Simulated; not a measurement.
# MoRu3W: a trial structure relaxed, part 2 of 3

Aim: relax a trial structure of MoRu3W and see where it ends.

DFT PBE, scalar-relativistic, plane waves, PAW. The steps go on from the part before.

### 3 Coarse relaxation

Contents of input.yaml:

```yaml
crystal:
  lattice:
    - [4.1450264, 0.0, 0.0]
    - [0.0, 4.1450264, 0.0]
    - [0.0, 0.0, 4.1450264]
  atoms:
    - { symbol: Mo, position: [0.0, 0.0, 0.0] }
    - { symbol: Ru, position: [0.0, 0.5, 0.0] }
    - { symbol: Ru, position: [0.0, 0.0, 0.5] }
    - { symbol: Ru, position: [0.5, 0.0, 0.0] }
    - { symbol: W, position: [0.5, 0.5, 0.5] }
basis:
  ecutwfc: 420
kpoints:
  mp_grid: { grid: [4, 4, 4] }
hamiltonian:
  xc: pbe
scf:
  occupations: { method: gaussian, width: 0.1 }
  lower_state_search: "off"
output:
  forces: true
  stress: true
  eigenvalues: true
relax:
  adjacent_minimum: "off"
  f_tol: 0.04
  max_steps: 70
  cell: { stress_tol: 0.4 }
```

The run is started by

```console
$ dft run input.yaml --threads 1 --pin off --max-ram 2560MiB --backend cpu --events-out ev --progress --plain --runs-dir out
```

Log:

```text
Warning: RAYON_NUM_THREADS=1 ignored (pool sized by the plan → 1); use --threads N
Engine: dft, x86_64-unknown-linux-gnu
Pseudopotentials: kind: paw
Pseudopotential: Mo, paw, valence charge 14, recommended cutoff 420 eV (normal), Mo.paw
Pseudopotential: Ru, paw, valence charge 16, recommended cutoff 420 eV (normal), Ru.paw
Pseudopotential: W, paw, valence charge 14, recommended cutoff 420 eV (normal), W.paw
Functional definition: PBE
  parameter kappa = 0.804
  parameter beta = 0.06672455060314922
  exchange = pbe_x(kappa = kappa, mu = beta*pi^2/3)
  correlation = pbe_c(beta = beta)
Crystal: 5 atoms, lattice volume = 71.217 Å³
Basis set: ecut = 420 eV, 1357 PW (Γ), exchange–correlation on 60×60×60 points (8 copies of the dense FFT grid, shifted against one another)
Bands: 46, of which v1, the nominal top of the filled ones, is band 38 counted from 1 (37 counted from 0)
Symmetry: 48 space group operations
Space group: Pm-3m (ITA 221), of the structure as read, at distance tolerance 4.1e-5 Å
k-points: 10 of 64
Non-local potential: Mo, projectors of the file, l = 0: 3, l = 1: 2, l = 2: 2, l = 3: 1
Non-local potential: Ru, projectors of the file, l = 0: 3, l = 1: 2, l = 2: 2, l = 3: 1
Non-local potential: W, projectors of the file, l = 0: 3, l = 1: 2, l = 2: 2, l = 3: 1
PAW form: soft (Blöchl's): semilocal exchange-correlation on the pseudo side does not see the compensation charge
PAW one-centre angular grid: Mo, 590 points (default); XC on 64 Gauss nodes
PAW one-centre angular grid: Ru, 590 points (default); XC on 64 Gauss nodes
PAW one-centre angular grid: W, 590 points (default); XC on 64 Gauss nodes
Initial density: superposition of atomic densities (neutral atoms: chi_scale 0, normalization atom), corrected by the library's trained network
Initial wavefunctions: pseudopotential atomic-orbital guess
Functional: x = pbe(κ = 0.804, μ = 0.2195149727645171), c = pbe(β = 0.06672455060314922)
SCF iter   1: F=—  HF=-32962.976626 eV  |F-HF|=—  |Δ(HF+E_count)|=         —  Δρ=6.01e-2  dr2=5.72e0  ethr=1.77e-3  ⟨swp⟩=5.2  Hψ=1797  notcnv=0
preconditioner: auto → Kerker (q_TF=auto, 2.758 Å⁻¹)  [metal: Δε(μ)=0.087 eV  Ē_g=5.796 eV  σ=0.100 eV  W_gap=0.40  n_scr=26 (ndim 8)  ℏωp=26.4 eV  f_vac=0.000  D(μ)=6.09/eV (n_scr^D=80)]
SCF iter   2: F=—  HF=-32962.516967 eV  |F-HF|=—  |Δ(HF+E_count)|=   4.60e-1  Δρ=2.39e-2  dr2=9.37e-1  ethr=1.77e-3  ⟨swp⟩=2.0  Hψ=590  notcnv=0  defer=18
SCF iter   3: F=—  HF=-32962.436449 eV  |F-HF|=—  |Δ(HF+E_count)|=   8.05e-2  Δρ=6.77e-3  dr2=2.47e-2  ethr=1.23e-3  ⟨swp⟩=2.0  Hψ=555  notcnv=0  defer=20
SCF iter   4: F=—  HF=-32962.433722 eV  |F-HF|=—  |Δ(HF+E_count)|=   2.73e-3  Δρ=3.52e-3  dr2=1.85e-2  ethr=3.25e-5  ⟨swp⟩=2.3  Hψ=741  notcnv=0  defer=19
SCF iter   5: F=—  HF=-32962.432341 eV  |F-HF|=—  |Δ(HF+E_count)|=   1.38e-3  Δρ=1.25e-3  dr2=2.55e-3  ethr=2.44e-5  ⟨swp⟩=1.1  Hψ=443  notcnv=0  defer=19
SCF iter   6: F=—  HF=-32962.432098 eV  |F-HF|=—  |Δ(HF+E_count)|=   2.43e-4  Δρ=1.94e-4  dr2=2.92e-5  ethr=3.36e-6  ⟨swp⟩=1.3  Hψ=445  notcnv=0  defer=19
SCF iter   7: F=—  HF=-32962.432286 eV  |F-HF|=—  |Δ(HF+E_count)|=   1.88e-4  Δρ=7.99e-5  dr2=6.40e-6  ethr=3.84e-8  ⟨swp⟩=2.2  Hψ=628  notcnv=0  defer=19
SCF iter   8: F=—  HF=-32962.432285 eV  |F-HF|=—  |Δ(HF+E_count)|=   3.50e-7  Δρ=3.12e-5  dr2=1.15e-6  ethr=8.42e-9  ⟨swp⟩=1.0  Hψ=441  notcnv=0  defer=19
SCF iter   9: F=—  HF=-32962.432285 eV  |F-HF|=—  |Δ(HF+E_count)|=   9.85e-8  Δρ=9.40e-6  dr2=1.06e-7  ethr=1.51e-9  ⟨swp⟩=1.3  Hψ=446  notcnv=0  defer=19
SCF iter  10: F=-32962.432285 eV  HF=-32962.432285 eV  |F-HF|=8.51e-10  |Δ(HF+E_count)|=   1.11e-8  Δρ=9.31e-7  dr2=9.82e-10  ethr=1.32e-10  ⟨swp⟩=8.3  Hψ=1540  notcnv=0
SCF 1 converged in 10 iterations: F = -32962.432285 eV  dr2 = 9.82e-10
relax step   1: F+E_penalty+E_count = -32962.43228518 eV  Δ(F+E_penalty+E_count) = +0.000e0 eV  max|allowed force component| = 2.635e-29 eV/Å  Δτ_max = 0.0000 Å  P = +86.381 GPa  Ω = 71.217 Å³  (10 SCF iters, dr2 threshold 1.00e-7 eV, accepted)
Crystal: 5 atoms, lattice volume = 82.357 Å³
Basis set: ecut = 420 eV, 1575 PW (Γ), exchange–correlation on 60×60×60 points (8 copies of the dense FFT grid, shifted against one another)
Initial density: handed on by an earlier stage of this run
Initial wavefunctions: those handed on with the density
iter 1 solved again at ethr=7.54e-4 eV; its pass at ethr=3.10e-3 eV (dr2=5.73e-1 eV) is discarded
SCF iter   1: F=—  HF=-32966.246661 eV  |F-HF|=—  |Δ(HF+E_count)|=         —  Δρ=1.81e-2  dr2=5.74e-1  ethr=7.54e-4  ⟨swp⟩=1.0  Hψ=2310  notcnv=0
preconditioner: auto → Kerker (q_TF=auto, 2.692 Å⁻¹)  [metal: Δε(μ)=0.048 eV  Ē_g=4.755 eV  σ=0.100 eV  W_gap=0.26  n_scr=26 (ndim 8)  ℏωp=24.6 eV  f_vac=0.000  D(μ)=10.16/eV (n_scr^D=146)]
SCF iter   2: F=—  HF=-32966.206196 eV  |F-HF|=—  |Δ(HF+E_count)|=   4.05e-2  Δρ=8.50e-3  dr2=1.28e-1  ethr=7.54e-4  ⟨swp⟩=2.0  Hψ=554  notcnv=0
SCF iter   3: F=—  HF=-32966.193362 eV  |F-HF|=—  |Δ(HF+E_count)|=   1.28e-2  Δρ=1.24e-3  dr2=1.14e-3  ethr=1.69e-4  ⟨swp⟩=1.6  Hψ=498  notcnv=0
SCF iter   4: F=—  HF=-32966.193190 eV  |F-HF|=—  |Δ(HF+E_count)|=   1.72e-4  Δρ=2.75e-4  dr2=8.45e-5  ethr=1.50e-6  ⟨swp⟩=2.4  Hψ=693  notcnv=0
SCF iter   5: F=—  HF=-32966.193389 eV  |F-HF|=—  |Δ(HF+E_count)|=   1.99e-4  Δρ=1.13e-4  dr2=1.32e-5  ethr=1.11e-7  ⟨swp⟩=2.1  Hψ=595  notcnv=0
SCF iter   6: F=—  HF=-32966.193388 eV  |F-HF|=—  |Δ(HF+E_count)|=   1.15e-6  Δρ=2.93e-5  dr2=7.65e-7  ethr=1.74e-8  ⟨swp⟩=1.5  Hψ=503  notcnv=0
SCF iter   7: F=-32966.193388 eV  HF=-32966.193388 eV  |F-HF|=2.40e-10  |Δ(HF+E_count)|=   6.13e-8  Δρ=7.26e-6  dr2=2.88e-8  ethr=6.58e-10  ⟨swp⟩=5.2  Hψ=1522  notcnv=0
SCF 2 converged in 7 iterations: F = -32966.193388 eV  dr2 = 2.88e-8
relax step   2: F+E_penalty+E_count = -32966.19338812 eV  Δ(F+E_penalty+E_count) = -3.761e0 eV  max|allowed force component| = 2.314e-29 eV/Å  Δτ_max = 0.0000 Å  P = +28.533 GPa  Ω = 82.357 Å³  energy of the carried Pulay correction = -5.653e-3 eV  (7 SCF iters, dr2 threshold 5.00e-7 eV, accepted)
Crystal: 5 atoms, lattice volume = 89.224 Å³
Basis set: ecut = 420 eV, 1743 PW (Γ), exchange–correlation on 60×60×60 points (8 copies of the dense FFT grid, shifted against one another)
iter 1 solved again at ethr=2.39e-4 eV; its pass at ethr=3.10e-3 eV (dr2=1.81e-1 eV) is discarded
SCF iter   1: F=—  HF=-32966.956712 eV  |F-HF|=—  |Δ(HF+E_count)|=         —  Δρ=9.02e-3  dr2=1.83e-1  ethr=2.39e-4  ⟨swp⟩=1.0  Hψ=2069  notcnv=0
preconditioner: auto → Kerker (q_TF=auto, 2.656 Å⁻¹)  [metal: Δε(μ)=0.017 eV  Ē_g=4.277 eV  σ=0.100 eV  W_gap=0.10  n_scr=26 (ndim 8)  ℏωp=23.6 eV  f_vac=0.000  D(μ)=14.00/eV (n_scr^D=250)]
SCF iter   2: F=—  HF=-32966.947569 eV  |F-HF|=—  |Δ(HF+E_count)|=   9.14e-3  Δρ=4.58e-3  dr2=4.99e-2  ethr=2.39e-4  ⟨swp⟩=1.0  Hψ=460  notcnv=0
SCF iter   3: F=—  HF=-32966.943863 eV  |F-HF|=—  |Δ(HF+E_count)|=   3.71e-3  Δρ=7.65e-4  dr2=1.28e-3  ethr=6.57e-5  ⟨swp⟩=1.3  Hψ=466  notcnv=0
SCF iter   4: F=—  HF=-32966.943802 eV  |F-HF|=—  |Δ(HF+E_count)|=   6.15e-5  Δρ=1.29e-4  dr2=1.19e-5  ethr=1.69e-6  ⟨swp⟩=1.7  Hψ=524  notcnv=0
SCF iter   5: F=—  HF=-32966.943857 eV  |F-HF|=—  |Δ(HF+E_count)|=   5.55e-5  Δρ=3.56e-5  dr2=1.15e-6  ethr=1.57e-8  ⟨swp⟩=2.0  Hψ=662  notcnv=0
SCF iter   6: F=-32966.943857 eV  HF=-32966.943857 eV  |F-HF|=1.81e-8  |Δ(HF+E_count)|=   8.89e-8  Δρ=9.02e-6  dr2=8.32e-8  ethr=6.58e-10  ⟨swp⟩=5.5  Hψ=1674  notcnv=0
SCF 3 converged in 6 iterations: F = -32966.943857 eV  dr2 = 8.32e-8
relax step   3: F+E_penalty+E_count = -32966.94385720 eV  Δ(F+E_penalty+E_count) = -7.505e-1 eV  max|allowed force component| = 1.538e-29 eV/Å  Δτ_max = 0.0000 Å  P = +7.998 GPa  Ω = 89.224 Å³  energy of the carried Pulay correction = -8.750e-3 eV  (6 SCF iters, dr2 threshold 5.00e-7 eV, accepted)
[... 12 lines left out ...]
relax step   4: F+E_penalty+E_count = -32967.02212535 eV  Δ(F+E_penalty+E_count) = -7.827e-2 eV  max|allowed force component| = 6.837e-29 eV/Å  Δτ_max = 0.0000 Å  P = -2.078 GPa  Ω = 93.893 Å³  energy of the carried Pulay correction = -1.071e-2 eV  (6 SCF iters, dr2 threshold 5.00e-7 eV, accepted)
[... 11 lines left out ...]
relax step   5: F+E_penalty+E_count = -32967.02950619 eV  Δ(F+E_penalty+E_count) = -7.381e-3 eV  max|allowed force component| = 1.307e-29 eV/Å  Δτ_max = 0.0000 Å  P = +0.040 GPa  Ω = 92.812 Å³  energy of the carried Pulay correction = -1.027e-2 eV  (6 SCF iters, dr2 threshold 5.00e-7 eV, accepted)
[... 12 lines left out ...]
relax step   6: F+E_penalty+E_count = -32967.05826989 eV  Δ(F+E_penalty+E_count) = -2.876e-2 eV  max|allowed force component| = 2.374e-29 eV/Å  Δτ_max = 0.0000 Å  P = +0.739 GPa  Ω = 92.812 Å³  stress off target by 7.39e-1 GPa  SCF on the basis re-selected at this cell (its energy is not comparable with the rows above)  (6 SCF iters)
[... 13 lines left out ...]
relax step   7: F+E_penalty+E_count = -32967.05906238 eV  Δ(F+E_penalty+E_count) = -7.925e-4 eV  max|allowed force component| = 4.344e-29 eV/Å  Δτ_max = 0.0000 Å  P = +0.039 GPa  Ω = 93.186 Å³  energy of the carried Pulay correction = -1.123e-4 eV  (6 SCF iters, dr2 threshold 5.00e-7 eV, accepted)
iter 1 solved again at ethr=3.40e-8 eV; its pass at ethr=3.10e-3 eV (dr2=2.58e-5 eV) is discarded
SCF iter   1: F=—  HF=-32967.059065 eV  |F-HF|=—  |Δ(HF+E_count)|=         —  Δρ=1.76e-5  dr2=3.78e-8  ethr=3.40e-8  ⟨swp⟩=3.4  Hψ=3053  notcnv=0
preconditioner: auto → Kerker (q_TF=auto, 2.637 Å⁻¹)  [metal: Δε(μ)=0.044 eV  Ē_g=4.044 eV  σ=0.100 eV  W_gap=0.24  n_scr=26 (ndim 8)  ℏωp=23.1 eV  f_vac=0.000  D(μ)=14.93/eV (n_scr^D=250)]
SCF iter   2: F=—  HF=-32967.059189 eV  |F-HF|=—  |Δ(HF+E_count)|=   1.24e-4  Δρ=9.12e-6  dr2=7.86e-9  ethr=4.98e-11  ⟨swp⟩=2.8  Hψ=872  notcnv=0
iter 3 did not close the SCF: its close was put off for the readings that it lacked (scf_convergence_deferred on its scf_iter line)
SCF iter   3: F=-32967.059189 eV  HF=-32967.059189 eV  |F-HF|=1.75e-8  |Δ(HF+E_count)|=   1.29e-7  Δρ=3.33e-6  dr2=1.43e-9  ethr=1.03e-11  ⟨swp⟩=1.3  Hψ=571  notcnv=0
iter 4 did not close the SCF: its close was put off for the readings that it lacked (scf_convergence_deferred on its scf_iter line)
SCF iter   4: F=-32967.059189 eV  HF=-32967.059189 eV  |F-HF|=0.00e0  |Δ(HF+E_count)|=   1.81e-8  Δρ=2.03e-7  dr2=1.70e-11  ethr=1.89e-12  ⟨swp⟩=2.2  Hψ=842  notcnv=0
iter 5 did not close the SCF: its close was put off for the readings that it lacked (scf_convergence_deferred on its scf_iter line)
SCF iter   5: F=-32967.059189 eV  HF=-32967.059189 eV  |F-HF|=0.00e0  |Δ(HF+E_count)|=    0.00e0  Δρ=6.70e-8  dr2=7.20e-12  ethr=1.00e-12  ⟨swp⟩=1.0  Hψ=460  notcnv=0
iter 6 did not close the SCF: its close was put off for the readings that it lacked (scf_convergence_deferred on its scf_iter line)
SCF iter   6: F=-32967.059189 eV  HF=-32967.059189 eV  |F-HF|=7.28e-12  |Δ(HF+E_count)|=  7.28e-12  Δρ=1.89e-8  dr2=4.10e-13  ethr=1.00e-12  ⟨swp⟩=1.0  Hψ=460  notcnv=0
SCF iter   7: F=-32967.059189 eV  HF=-32967.059189 eV  |F-HF|=0.00e0  |Δ(HF+E_count)|=  7.28e-12  Δρ=6.94e-9  dr2=4.51e-14  ethr=1.00e-12  ⟨swp⟩=1.0  Hψ=960  notcnv=0
SCF 8 converged in 7 iterations: F = -32967.059189 eV  dr2 = 4.51e-14
relax step   8: F+E_penalty+E_count = -32967.05918913 eV  Δ(F+E_penalty+E_count) = -1.267e-4 eV  max|allowed force component| = 4.018e-29 eV/Å  Δτ_max = 0.0000 Å  P = +0.036 GPa  Ω = 93.186 Å³  stress off target by 3.57e-2 GPa  SCF on the basis re-selected at this cell (its energy is not comparable with the rows above)  (7 SCF iters)
basis re-selected at this cell: Δ(F+E_penalty+E_count) = -1.267e-4 eV, ΔP = -0.004 GPa vs the last step (what re-selecting the basis moved, of the pressure what is left beyond the Pulay correction that the steps carried, after the strain that the cell walked since its last selection, with what the two solves' SCF thresholds leave and, on support functions, any second-order correction that the steps lacked; it is no measure of the basis error at this ecutwfc). This SCF's stress stands 3.57e-2 GPa from its target on what of the cell is left free (relax.cell.stress_tol is 4.00e-1 GPa) and its largest allowed force component is 4.02e-29 eV/Å (relax.f_tol is 4.00e-2 eV/Å): within both
SCF converged after 7 iterations
Free energy (F): -32967.059189 eV
Harris-Foulkes:  -32967.059189 eV  (|F-HF|=0.00e0)
Internal energy: -32966.984532 eV  (E = F + TS)
E sigma→0 (E₀):  -32967.021860 eV
Entropy (-TS):   -0.074657 eV (-14.931 meV/atom)
Fermi energy:    16.834569 eV
--- Per-component energies (eV) ---
  E_band       = -743.340278
  E_kinetic    = 2436.226038
  E_local      = -7411.201722  (includes V_loc(G=0)·N_el)
  E_nonlocal   = 1189.022614
  E_hartree    = 2580.550280
  E_xc         = -1013.713223
  E_vxc        = -1174.199913  (∫ρ·V_xc dr)
  E_paw        = -22152.833037  (= ΣΔE_a)
  E_vpaw       = -944.287339  (= ΣTr[D̂ρ^β])
  E_aug_tail   = -0.000518  (compensation charges beyond the density's cutoff)
  E_ewald      = -8595.034963
  E_smearing   = -0.074657  (= −TS)
  E_closure    = 0.000000  (closes the sum)
  Σ components = -32967.059189   (vs F -32967.059189, Δ=0.00e0)
--- Forces (eV/Å), atoms counted from 1 ---
  atom   1  Mo    -0.00000000     0.00000000    -0.00000000
  atom   2  Ru     0.00000000    -0.00000000    -0.00000000
  atom   3  Ru     0.00000000    -0.00000000     0.00000000
  atom   4  Ru     0.00000000    -0.00000000    -0.00000000
  atom   5  W      0.00000000    -0.00000000     0.00000000
  max |Σ_I F_I| component: 5.89e-29 eV/Å
--- Stress (GPa, compression-positive) ---
        0.035710      -0.000000      -0.000000
       -0.000000       0.035710      -0.000000
       -0.000000      -0.000000       0.035710
  P = ⅓ Tr σ = 0.0357 GPa (0.357 kbar)
--- Band table (eV; the first three rows and the last of 10) ---
  k-point 0: bands = ["-58.0634", "-55.7147", "-55.6829", "-55.6829", "-44.6120", "-26.3958", "-26.3958", "-26.3958", "-25.5698", "-25.5698", "-25.5698", "-25.5571", "-25.5571", "-25.5571", "-22.1533", "-22.1533", "-22.1533", "-18.5145", "-18.5145", "-18.5145", "10.1219", "10.8601", "10.8601", "10.8601", "11.0225", "11.0225", "12.7853", "13.1744", "13.1744", "14.7758", "14.7758", "14.7758", "16.7472", "16.7472", "16.7472", "17.1372", "17.5161", "17.5161", "18.3158", "18.3158", "18.3158", "18.4150", "18.4150", "18.4150", "20.6295", "20.6295"]
  k-point 1: bands = ["-58.0634", "-55.7103", "-55.6859", "-55.6829", "-44.6220", "-26.3927", "-26.3927", "-26.2624", "-25.5756", "-25.5690", "-25.5690", "-25.5597", "-25.5597", "-25.5575", "-22.1554", "-22.1539", "-22.1539", "-18.7346", "-18.5193", "-18.5193", "10.6520", "10.9457", "11.0450", "11.3135", "11.3135", "11.7171", "13.1414", "13.4141", "13.5309", "14.5740", "15.0449", "15.0449", "15.5150", "15.5150", "16.4745", "16.7480", "16.7681", "17.2333", "17.2333", "17.3631", "17.5008", "18.4325", "19.7414", "19.7414", "20.0475", "20.1006"]
  k-point 2: bands = ["-58.0633", "-55.7042", "-55.6906", "-55.6829", "-44.6319", "-26.3895", "-26.3895", "-26.1192", "-25.5848", "-25.5677", "-25.5677", "-25.5628", "-25.5628", "-25.5580", "-22.1576", "-22.1544", "-22.1544", "-18.9592", "-18.5242", "-18.5242", "11.0391", "11.0664", "11.4474", "12.0147", "12.0147", "12.0506", "13.2204", "14.0517", "14.2893", "14.2893", "14.3691", "14.8889", "15.4702", "15.5878", "15.5878", "16.1787", "16.4840", "16.4840", "16.7487", "16.9003", "17.4870", "17.9011", "18.4511", "19.4180", "19.4180", "19.5582"]
  k-point 9: bands = ["-58.0633", "-55.6906", "-55.6906", "-55.6906", "-44.6717", "-26.1222", "-26.1222", "-26.1128", "-25.6209", "-25.6209", "-25.6209", "-25.5163", "-25.5163", "-25.5163", "-22.1543", "-22.1543", "-22.1543", "-18.9820", "-18.9820", "-18.9820", "12.5364", "12.7396", "12.7396", "12.7396", "14.1186", "14.1186", "14.1186", "14.5983", "14.5983", "14.5983", "15.0704", "15.0704", "15.0704", "15.4620", "15.4620", "16.0528", "16.0528", "16.8009", "16.8009", "16.8009", "17.1691", "17.2621", "17.2621", "17.2621", "18.0731", "18.0731"]
--- Relaxed structure (6 steps of the walk, 6 accepted, 2 SCFs on fresh bases) ---
  F+E_penalty+E_count = -32967.05918913 eV   max|allowed force component| = 4.018e-29 eV/Å   (the final SCF, on the basis selected at the relaxed cell)
  cell:  # Å, volume = 93.1855 Å³
    - [4.533665962919157, -1.3822559705029223e-33, 1.011113220803299e-33]
    - [-1.3822559705029223e-33, 4.533665962919157, 5.135813185032629e-34]
    - [2.0382758578098247e-33, 5.135813185032629e-34, 4.533665962919157]
  atoms:
    - { symbol: Mo, position: [-1.2341903093297816e-35, 2.6619790983763927e-37, -6.775946796240825e-37] }
    - { symbol: Ru, position: [-2.4199809991002485e-37, 0.5000000000000001, 4.839961997919108e-38] }
    - { symbol: Ru, position: [4.839961997214354e-37, 3.87196959782094e-37, 0.5000000000000001] }
    - { symbol: Ru, position: [0.5000000000000001, 1.451988599107387e-37, 4.83996199791697e-38] }
    - { symbol: W, position: [0.5000000000000001, 0.5000000000000001, 0.5000000000000001] }
```

Run time: 25 s. Hardware: 1 thread of Intel Xeon Platinum 8259CL at 2.50GHz (Skylake/Cascade Lake), shared host; peak memory 0.46 GiB.

Relaxation path:

```
step  E - E(step 1) (eV/cell)  largest force component (eV/Å)  pressure (GPa)  volume (Å³)
   1                   0.0000                          0.0000           86.38        71.22
   2                  -3.7611                          0.0000           28.53        82.36
   3                  -4.5116                          0.0000            8.00        89.22
   4                  -4.5898                          0.0000           -2.08        93.89
   5                  -4.5972                          0.0000            0.04        92.81
   6                  -4.6260                          0.0000            0.74        92.81
   7                  -4.6268                          0.0000            0.04        93.19
   8                  -4.6269                          0.0000            0.04        93.19
```

Step 1 is the start. Steps 6, 8 each repeat the geometry before them on a plane-wave basis chosen anew, so the energy can jump there without any move.

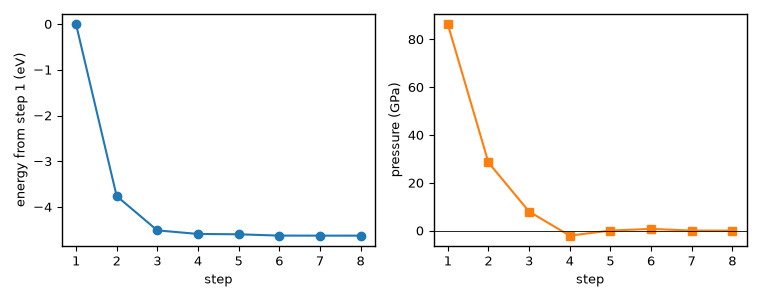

Energy and pressure along the relaxation.

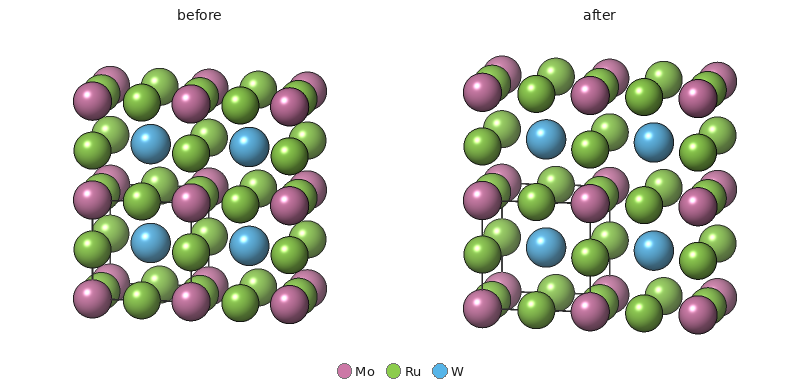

Before and after, at one scale.

|  | before | after | change |
| --- | --- | --- | --- |
| a (Å) | 4.145 | 4.534 | +9.4 % |
| b (Å) | 4.145 | 4.534 | +9.4 % |
| c (Å) | 4.145 | 4.534 | +9.4 % |
| volume (Å³/atom) | 14.24 | 18.64 | +30.8 % |
| shortest distance (Å) | 2.073 | 2.267 | +9.4 % |
| space group (0.01 Å) | Pm-3m | Pm-3m | same |

The run keeps the 48 symmetry operations of the start, so it could not have lowered the symmetry.

### 4 Spin check on a coarse mesh

Contents of input.yaml:

```yaml
crystal:
  lattice:
    - [4.5336659629, 0.0, 0.0]
    - [0.0, 4.5336659629, 0.0]
    - [0.0, 0.0, 4.5336659629]
  atoms:
    - { symbol: Mo, position: [0.0, 0.0, 0.0], spin: 1.0 }
    - { symbol: Ru, position: [0.0, 0.5, 0.0], spin: 1.0 }
    - { symbol: Ru, position: [0.0, 0.0, 0.5], spin: 1.0 }
    - { symbol: Ru, position: [0.5, 0.0, 0.0], spin: 1.0 }
    - { symbol: W, position: [0.5, 0.5, 0.5] }
basis:
  ecutwfc: 420
kpoints:
  mp_grid: { grid: [4, 4, 4] }
hamiltonian:
  xc: pbe
scf:
  occupations: { method: gaussian, width: 0.1 }
  lower_state_search: "off"
output:
  forces: true
  stress: true
  eigenvalues: true
  populations: true
magnetization:
  spin_polarized: true
```

The run is started by

```console
$ dft run input.yaml --threads 1 --pin off --max-ram 2560MiB --backend cpu --events-out ev --progress --plain --runs-dir out
```

Log (excerpt; [...] marks lines left out):

```text
[...]
SCF converged after 34 iterations
Magnetization: 1.7079 μB (38.8539 up, 37.1461 down)
Absolute magnetization: 2.8803 μB (∫|ρ↑−ρ↓|, with the PAW one-centre terms)
Spin contamination: 0.4284 ħ² per cell (⟨S²⟩ above its minimum at these occupations)
[...]
       -0.000000       1.598709       0.000000
        0.000000       0.000000       1.598709
  P = ⅓ Tr σ = 1.5987 GPa (15.987 kbar)
--- Band table (eV; the first three rows and the last of 20) ---
[...]
--- Löwdin populations: 5 sites ---
  site symbol       q [e]    m [muB]
     0     Mo     13.8541     0.1032
     1     Ru     16.0940    -0.2098
     2     Ru     16.0940    -0.2098
     3     Ru     16.0940    -0.2098
     4      W     13.4861     2.1984
  spilling = 0.004972 (of n_electrons = 76.000000)
```

It took 19 s on 1 thread of Intel Xeon Platinum 8259CL at 2.50GHz (Skylake/Cascade Lake), shared host; peak memory 0.48 GiB.

Site by site:

| atom | moment in the atom's sphere (μB) | Löwdin electrons |
| --- | --- | --- |
| Mo1 | 0.09 | 13.85 |
| Ru2 | -0.15 | 16.09 |
| Ru3 | -0.15 | 16.09 |
| Ru4 | -0.15 | 16.09 |
| W5 | 1.82 | 13.49 |

The Löwdin counts miss 0.38 of the 76 electrons, which the atomic orbitals do not span, so they are no charges.

The same cell is solved with trial moments on Mo and Ru. The largest site moment that stays is 1.82 μB and the cell's total 1.71 μB. The workflow keeps spin only above 0.25 μB on a site, so spin is kept from here on.

(Part 2 of 3 ends here.)
